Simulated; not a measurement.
**Ti$_{3}$Al: 5 runs along one coordinate**

System: Ti$_{3}$Al (P6₃/mmc, 8 atoms in the cell).
Method: DFT PBEsol, scalar-relativistic, plane waves, PAW, PAW set soft_1, no spin polarisation.

The 5 runs differ only in the geometry, by a strain of the cell at fixed fractional positions. Against run 3, the strain is εzz = η. The structure derives from an entry of the Crystallography Open Database.

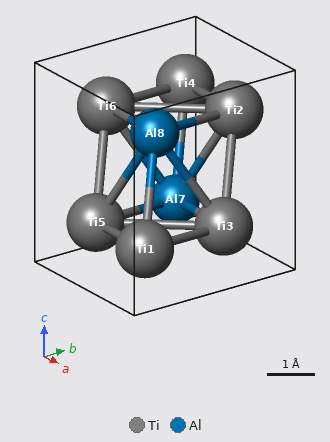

Figure 1. The structure of run 3 (ball-and-stick view of the cell of the calculation, seen slightly off an axis; atoms are numbered from 1 in the order of the input).

## Input of run 3
```yaml
crystal:
  lattice:
    - [5.6871736724, 0.0, 0.0]
    - [-2.8435868362, 4.925236876, 0.0]
    - [0.0, 0.0, 4.4231]
  atoms:
    - { symbol: Ti, position: [0.8303330959, 0.1696669041, 0.25] }
    - { symbol: Ti, position: [0.6606661917, 0.8303330959, 0.75] }
    - { symbol: Ti, position: [0.8303330959, 0.6606661917, 0.25] }
    - { symbol: Ti, position: [0.1696669041, 0.8303330959, 0.75] }
    - { symbol: Ti, position: [0.3393338083, 0.1696669041, 0.25] }
    - { symbol: Ti, position: [0.1696669041, 0.3393338083, 0.75] }
    - { symbol: Al, position: [0.3333333333, 0.6666666667, 0.25] }
    - { symbol: Al, position: [0.6666666667, 0.3333333333, 0.75] }
basis:
  ecutwfc: 520.0
kpoints:
  mp_grid: { grid: [9, 9, 10] }
hamiltonian:
  xc: pbesol
  pseudopotentials: { kind: paw, paw: { folder: soft_1 } }
scf:
  occupations: { method: gaussian, width: 0.15 }
output:
  forces: true
  stress: true
  eigenvalues: true
```

Command:
```bash
dft run input.yaml --threads 4 --pin off --max-ram 8192MiB --backend cpu --events-out ev --progress --plain --runs-dir out
```

Run 4 differs from it as follows:
```diff
-    - [0.0, 0.0, 4.4231]
+    - [0.0, 0.0, 4.9759]
```

## Results, with one run withheld

| run | strain parameter η (%) | free energy per atom, from the lowest run given (meV) | pressure (GPa) |
| --- | --- | --- | --- |
| 1 | −8.3335 | 177.68 | 21.38 |
| 2 | −4.1668 | 63.58 | 12.71 |
| 3 | 0.0000 | 0.00 | 5.70 |
| 4 | 12.4980 | ? | ? |
| 5 | 16.6648 | 120.97 | −10.31 |

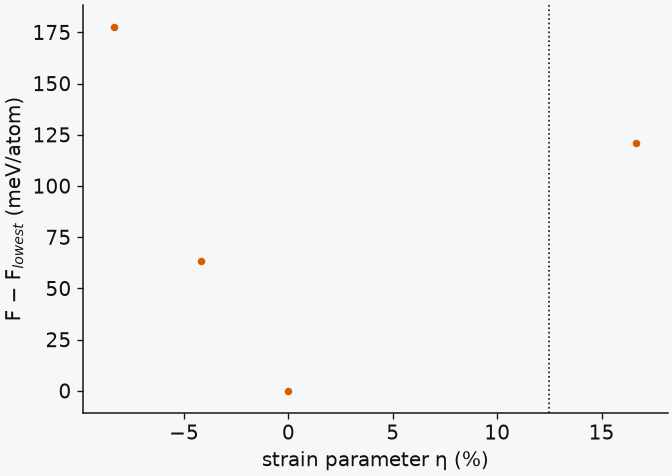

Figure 2. Free energy per atom of the runs given; the dotted line marks run 4.

Estimate the energy of run 4 from the others.

A quadratic polynomial in the coordinate, fitted to the 4 runs given, misses them by at most 3.46 meV per atom. With x = η − 1.0411, it reads F = −13.201 − 9.4059 x + 1.1523 x² (meV per atom). At run 4 it gives 30.29 meV per atom, and the run itself gives 47.46. The fit has its minimum at η = 5.1225 %. So low a polynomial doesn't follow these energies more closely.

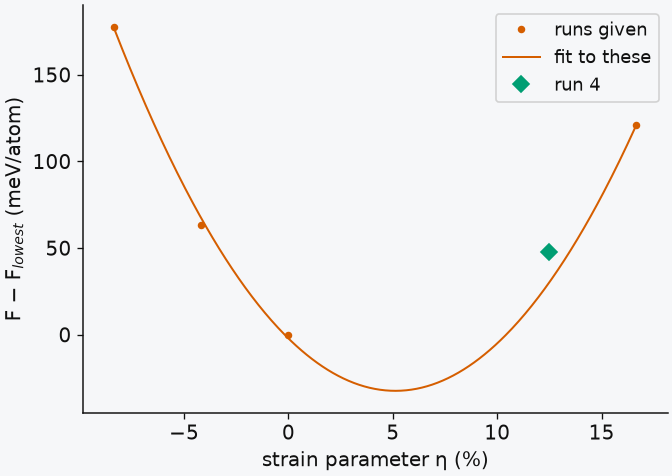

Figure 3. The fit and the withheld run.

## Output, shortened to warnings, some set-up lines, iterations and results (run 4)
```
Warning: [file] the record states the generating functional pbe (its physics header spells it `PBE`), which answers neither for hamiltonian.xc's functional nor for the pbesol family's — results may be inconsistent (PPs are generated against a specific XC)
Warning: [file] the record states the generating functional pbe (its physics header spells it `PBE`), which answers neither for hamiltonian.xc's functional nor for the pbesol family's — results may be inconsistent (PPs are generated against a specific XC)
Basis set: ecut = 520 eV, 3751 PW (Γ), exchange–correlation on 90×90×80 points (8 copies of the dense FFT grid, shifted against one another)
Symmetry: 24 space group operations
k-points: 72 of 810
Initial density: superposition of atomic densities (chi_scale 0.1, normalization cell, long waves kept (reshape's long-wave potential 0.00 eV rms))
[...]
SCF iter   1: F=—  HF=-15895.598702 eV  |F-HF|=—  |Δ(HF+E_count)|=         —  Δρ=5.33e-2  dr2=4.00e0  ethr=3.10e-3  ⟨swp⟩=7.3  Hψ=12439  notcnv=0
SCF iter   2: F=—  HF=-15894.555579 eV  |F-HF|=—  |Δ(HF+E_count)|=    1.04e0  Δρ=2.29e-2  dr2=7.76e-1  ethr=3.10e-3  ⟨swp⟩=3.2  Hψ=5955  notcnv=0  defer=34
SCF iter   3: F=—  HF=-15894.300612 eV  |F-HF|=—  |Δ(HF+E_count)|=   2.55e-1  Δρ=6.22e-3  dr2=7.35e-2  ethr=9.95e-4  ⟨swp⟩=2.2  Hψ=4733  notcnv=0  defer=34
SCF iter   4: F=—  HF=-15894.276422 eV  |F-HF|=—  |Δ(HF+E_count)|=   2.42e-2  Δρ=1.10e-3  dr2=3.26e-3  ethr=9.43e-5  ⟨swp⟩=2.2  Hψ=4982  notcnv=0  defer=34
SCF iter   5: F=—  HF=-15894.275227 eV  |F-HF|=—  |Δ(HF+E_count)|=   1.19e-3  Δρ=2.37e-4  dr2=5.01e-5  ethr=4.18e-6  ⟨swp⟩=2.0  Hψ=4378  notcnv=0  defer=34
SCF iter   6: F=—  HF=-15894.275149 eV  |F-HF|=—  |Δ(HF+E_count)|=   7.83e-5  Δρ=6.14e-5  dr2=3.20e-6  ethr=6.42e-8  ⟨swp⟩=2.0  Hψ=4582  notcnv=0  defer=34
SCF iter   7: F=—  HF=-15894.275148 eV  |F-HF|=—  |Δ(HF+E_count)|=   8.26e-7  Δρ=1.34e-5  dr2=1.89e-7  ethr=4.10e-9  ⟨swp⟩=3.0  Hψ=6705  notcnv=0  defer=34
SCF iter   8: F=-15894.275148 eV  HF=-15894.275148 eV  |F-HF|=1.99e-9  |Δ(HF+E_count)|=   3.98e-8  Δρ=1.92e-6  dr2=4.18e-9  ethr=1.28e-10  ⟨swp⟩=9.2  Hψ=12638  notcnv=0
SCF 1 converged in 8 iterations: F = -15894.275148 eV  dr2 = 4.18e-9
SCF converged after 8 iterations
Free energy (F): -15894.275148 eV
Harris-Foulkes:  -15894.275148 eV  (|F-HF|=1.99e-9)
Internal energy: -15894.204533 eV  (E = F + TS)
E sigma→0 (E₀):  -15894.239840 eV
Entropy (-TS):   -0.070615 eV (-8.827 meV/atom)
Fermi energy:    11.392071 eV
--- Per-component energies (eV) ---
  E_band       = -1027.897002
  E_kinetic    = 1725.417911
  E_local      = -6123.962563  (includes V_loc(G=0)·N_el)
  E_nonlocal   = 392.749712
  E_hartree    = 2475.152822
  E_xc         = -763.577436
  E_vxc        = -924.938107  (∫ρ·V_xc dr)
  E_paw        = -7016.868168  (= ΣΔE_a)
  E_vpaw       = -1047.470621  (= ΣTr[D̂ρ^β])
  E_aug_tail   = -0.000167  (compensation charges beyond the density's cutoff)
  E_ewald      = -6583.991230
  E_core_change = 0.874585  (= ΣΔE_core)
  E_smearing   = -0.070615  (= −TS)
  E_closure    = -0.000000  (closes the sum)
  Σ components = -15894.275148   (vs F -15894.275148, Δ=0.00e0)
--- Forces (eV/Å), atoms counted from 1 ---
  atom   1  Ti     0.00571575    -0.00329999     0.00000000
  atom   2  Ti     0.00571575     0.00329999     0.00000000
  atom   3  Ti     0.00000000     0.00659997     0.00000000
  atom   4  Ti    -0.00571575     0.00329999     0.00000000
  atom   5  Ti    -0.00571575    -0.00329999     0.00000000
  atom   6  Ti     0.00000000    -0.00659997     0.00000000
  atom   7  Al    -0.00000000    -0.00000000     0.00000000
  atom   8  Al     0.00000000     0.00000000     0.00000000
  max |Σ_I F_I| component: 6.07e-18 eV/Å
--- Stress (GPa, compression-positive) ---
       -3.954656       0.000000       0.000000
       -0.000000      -3.954656       0.000000
        0.000000       0.000000     -15.612827
  P = ⅓ Tr σ = -7.8407 GPa (-78.407 kbar)
```

Warnings of the run: the PAW datasets were made with another functional.

Time and hardware: 5 timed runs behind this (PBEsol single point; inputs of 8 atoms) took 9.4 to 12 s of wall time each (median 10 s), on 4 threads of Arm Neoverse V1. The hosts were shared, and the program was a development build.
